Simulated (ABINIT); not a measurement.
# Quasiparticle gap of CsI (Pm-3m) in ABINIT, part 3 of 3

How does a plane-wave GW calculation on CsI (Pm-3m) run from the first input to the gap?

ABINIT 10.8.3; PBE and many-body steps on it, plane waves. Known limits of the many-body steps: not at the basis limit; screening head approximate.

So far. Step 4 (Empty states on the mesh, 4×4×4 mesh, 204 bands): On this mesh the gap is 3.638 eV. Step 5 (Screening, 4×4×4 mesh, 186 bands, screening to 119.7 eV): Local fields lower ε∞ by 16 %.

## 6. Self-energy, 4×4×4 mesh, 186 bands, screening to 119.7 eV

The self-energy is evaluated for the states that the input lists, and the levels follow from it, in one-shot runs by the linearised quasiparticle equation.

This step: G0W0 on PBE with spin-orbit coupling, plane waves, norm-conserving pseudopotentials.

Contents of run.abi:

```
acell 3*1.0 Angstrom
rprim 
  4.566700000000 0.000000000000 0.000000000000
  0.000000000000 4.566700000000 0.000000000000
  0.000000000000 0.000000000000 4.566700000000
ntypat 2
znucl 55 53
natom 2
typat 1 2
xred 
  0.000000000000 0.000000000000 0.000000000000
  0.500000000000 0.500000000000 0.500000000000
pp_dirpath "pseudos"
pseudos "Cs.upf, I.upf"
ecut 31
nspinor 2
ngkpt 4 4 4
nshiftk 1
shiftk 0 0 0
kptopt 1
chksymbreak 0
istwfk *1
occopt 1
irdwfk 1
optdriver 4
nband 186
gwcalctyp 0
ecutsigx 31
symsigma 0
nkptgw 1
kptgw 
  0.0000000000 0.0000000000 0.0000000000
bdgw 
  13 22
ecuteps 4.4
irdscr 1
ppmodel 1
indata_prefix "in"
outdata_prefix "out"
tmpdata_prefix "tmp"
```

On the command line:

```console
> OMP_NUM_THREADS=1 mpirun -n 8 abinit run.abi > log
```

Numbers of over 12 decimals in the logs are rounded to 6 here.

Output:

```text
.Version 10.8.3 of ABINIT. v10.8.2 released Aug 2026.

 Symmetries : space group Pm -3 m (#221); Bravais cP (primitive cubic)
[... echo of the input left out ...]
== DATASET  1 ==================================================================
-   mpi_nproc: 8, omp_nthreads: 1 (-1 if OMP is not activated)

--- !DatasetInfo
iteration_state: {dtset: 1, }
dimensions: {natom: 2, nkpt: 10, mband: 186, nsppol: 1, nspinor: 2, nspden: 1, mpw: 5400, }
cutoff_energies: {ecut:  31.0, pawecutdg:  -1.0, }
electrons: {nelect:   1.60000000E+01, charge:   0.00000000E+00, occopt:   1.00000000E+00, tsmear:   1.00000000E-02, }

 SIGMA: Calculation of the GW corrections

 Based on a program developped by R.W. Godby, V. Olevano, G. Onida, and L. Reining.
 Incorporated in ABINIT by V. Olevano, G.-M. Rignanese, and M. Torrent.
.Using double precision arithmetic ; gwpc =  8

[... cell and pseudopotentials left out ...]
--------------------------------------------------------------------------------

 ==== K-mesh for the wavefunctions ====
 Number of points in the irreducible wedge :    10
[... list of points left out ...]
 Together with 48 symmetry operations and time-reversal symmetry
 yields    64 points in the full Brillouin Zone.

 ==== Q-mesh for screening function ====
 Number of points in the irreducible wedge :    10
[... list of points left out ...]
 Together with 48 symmetry operations and time-reversal symmetry
 yields    64 points in the full Brillouin Zone.

 vcoul_init : cutoff-mode = AUXILIARY_FUNCTION
 q-points for optical limit:   1
     1)      0.000010    0.000020    0.000030
 setmesh: FFT mesh size selected  =    45x   45x   45
          total number of points  =        91125

 Number of electrons calculated from density =   16.0000; Expected =   16.0000
 average of density, n =  0.024895
 r_s =    2.1245
 omega_plasma =   15.2200 [eV]

 === KS Band Gaps ===
  >>>> For spin  1
   Minimum direct gap =   3.6383 [eV], located at k-point      :   0.0000  0.0000  0.0000
   Fundamental gap    =   3.6383 [eV], Top of valence bands at :   0.0000  0.0000  0.0000
                                       Bottom of conduction at :   0.0000  0.0000  0.0000
 SIGMA fundamental parameters:
 PLASMON POLE MODEL  1
 number of plane-waves for SigmaX                 5257
 number of plane-waves for SigmaC and W            257
 number of plane-waves for wavefunctions          5257
 number of bands                                   186
 number of independent spin polarizations            1
 number of spinorial components                      2
 number of k-points in IBZ                          10
 number of q-points in IBZ                          10
 number of symmetry operations                      48
 number of k-points in BZ                           64
 number of q-points in BZ                           64
 number of frequencies for dSigma/dE                 9
 frequency step for dSigma/dE [eV]                0.25
 number of omega for Sigma on real axis              0
 max omega for Sigma on real axis  [eV]           0.00
 zcut for avoiding poles [eV]                     0.10

 EPSILON^-1 parameters (SCR file):
 dimension of the eps^-1 matrix on file            257
 dimension of the eps^-1 matrix used               257
 number of plane-waves for wavefunctions          5257
 number of bands                                   186
 number of q-points in IBZ                          10
 number of frequencies                               2
 number of real frequencies                          1
 number of imag frequencies                          1

 matrix elements of self-energy operator (all in [eV])

 Perturbative Calculation

--- !SelfEnergy_ee
iteration_state: {dtset: 1, }
kpoint     : [   0.000,    0.000,    0.000, ]
spin       : 1
KS_gap     :    3.638
QP_gap     :    5.381
Delta_QP_KS:    1.742
data: !SigmaeeData |
     Band     E0 <VxcDFT>   SigX SigC(E0)      Z dSigC/dE  Sig(E)    E-E0       E
       13   1.627 -11.095 -14.030   1.499   0.805  -0.242 -12.251  -1.156   0.470
       14   1.627 -11.095 -14.055   1.508   0.805  -0.242 -12.264  -1.169   0.458
       15   1.627 -11.095 -14.045   1.505   0.805  -0.242 -12.258  -1.163   0.463
       16   1.627 -11.095 -14.014   1.495   0.805  -0.242 -12.241  -1.146   0.481
       17   5.265  -6.878  -3.184  -2.988   0.844  -0.185  -6.281   0.596   5.861
       18   5.265  -6.878  -3.184  -2.988   0.844  -0.185  -6.281   0.596   5.861
       19   5.569  -6.930  -3.250  -2.915   0.840  -0.191  -6.288   0.642   6.211
       20   5.569  -6.930  -3.250  -2.915   0.840  -0.191  -6.288   0.642   6.211
       21   5.569  -6.930  -3.250  -2.915   0.840  -0.191  -6.288   0.642   6.211
       22   5.569  -6.930  -3.252  -2.913   0.840  -0.191  -6.288   0.642   6.211

== END DATASET(S) ==============================================================
================================================================================

 -outvars: echo values of variables after computation  --------
           etotal      0.0000000000E+00
            nband         186
             nkpt          10
          spgroup         221
 [... the other variables as echoed above ...]

 Calculation completed.
```

Wall time 68 s (8 MPI ranks of AMD EPYC 9B45 (Zen 5), shared host); peak memory 3.1 GiB; 9 min of CPU time.

Numbers from this step:

```
G0W0 gap on the points computed              : 5.38 eV
starting gap on the mesh                     : 3.638 eV
k of the valence top                         : 0, 0, 0
k of the conduction bottom                   : 0, 0, 0
Z at the valence top                         : 0.805
Z at the conduction bottom                   : 0.844
least direct G0W0 gap on the computed points : 5.38 eV
```

The gap on the mesh goes from 3.64 eV to 5.38 eV, a correction of +1.74 eV.

Limits: finite bands, cutoff and mesh; screening head approximate. v1 is the top filled band, c1 the lowest empty one. Levels before and after the correction, in eV, zero at the valence-band top of each column:

|  | conduction bottom | valence top |
| --- | --- | --- |
| Kohn-Sham | 3.64 | 0.00 |
| G0W0 | 5.38 | 0.00 |

|  | level | energy (eV) |
| --- | --- | --- |
| Kohn-Sham | Γ v4 | 0.000 |
| Kohn-Sham | Γ v3 | 0.000 |
| Kohn-Sham | Γ v2 | 0.000 |
| Kohn-Sham | Γ v1 | 0.000 |
| Kohn-Sham | Γ c1-c2 | 3.638 |
| Kohn-Sham | Γ c3-c6 | 3.942 |
| G0W0 | Γ v4 | -0.011 |
| G0W0 | Γ v3 | -0.023 |
| G0W0 | Γ v2 | -0.018 |
| G0W0 | Γ v1 | 0.000 |
| G0W0 | Γ c1-c2 | 5.380 |
| G0W0 | Γ c3-c6 | 5.730 |

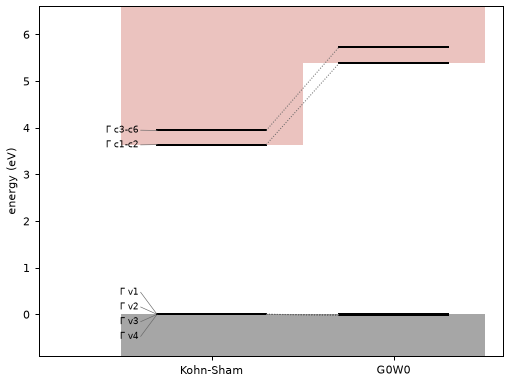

Levels before and after the correction. Shaded: valence and conduction bands.

## 7. Where the time went

Times are wall times on 8 MPI ranks of AMD EPYC 9B45 (Zen 5), shared host, good to a factor of about two.

| step | time | share | memory (GiB) |
| --- | --- | --- | --- |
| ground state | 20 s | 6 % | 0.74 |
| bands along the symmetry lines | 31 s | 9 % | 0.75 |
| empty states on the mesh | 3.1 min | 52 % | 0.96 |
| screening | 51 s | 14 % | 3.7 |
| self-energy | 68 s | 19 % | 3.1 |

## 8. Results

```yaml
pbe_gap: 3.64 eV, direct
g0w0_gap_on_the_mesh: 5.38 eV
gw_settings: 4×4×4 mesh, 186 bands, screening to 119.7 eV, Godby-Needs plasmon pole
known_limits: not at the basis limit; screening head approximate
```

What this shows: G0W0 moves the gap on the mesh from 3.64 eV to 5.38 eV (+1.74 eV), with Z of 0.81 and 0.84 at the edges. Local fields lower the RPA ε∞ on this mesh from 3.36 to 2.82. Only 1 of the mesh's irreducible points was corrected, so a valley elsewhere could overtake. The dearest step here is «empty states on the mesh». Bands and cutoff are finite, so the gap is not at the basis limit. The miss can reach some tenths of an eV and take either sign; the mesh is an error of its own. In the G0W0 run levels were corrected at 1 k point alone, so a gap called «on the mesh» is the least over those, and an edge elsewhere would be missed. The long-wavelength limit of the screening leaves out the non-local commutator, which shifts ε∞.

[Paths, hosts, dates, memory and timing lines, banners, echoed tables and standing remarks are left out of the program output.]

[Logs are printed without paths, hosts, clocks, repeated set-up lines and the standing remarks that a program may print on its own settings, such as how far it seeks lower states.]

[Runs of the session that timed out or met a known fault of the program may be left out.]

[Hosts, paths, dates, database ids (printed as entryN), source tags and the programs' standing remarks are cut or masked in the printed files.]

[G0W0 gaps are taken among the corrected bands and points alone; a level outside them can change the order at an edge.]

[Where the unnamed code stands beside ABINIT at settings called matched, ABINIT's density can come from a denser mesh and the files from another edition; pairs whose starting gaps differed by over 0.03 eV were left out, so agreement reads better than it is.]
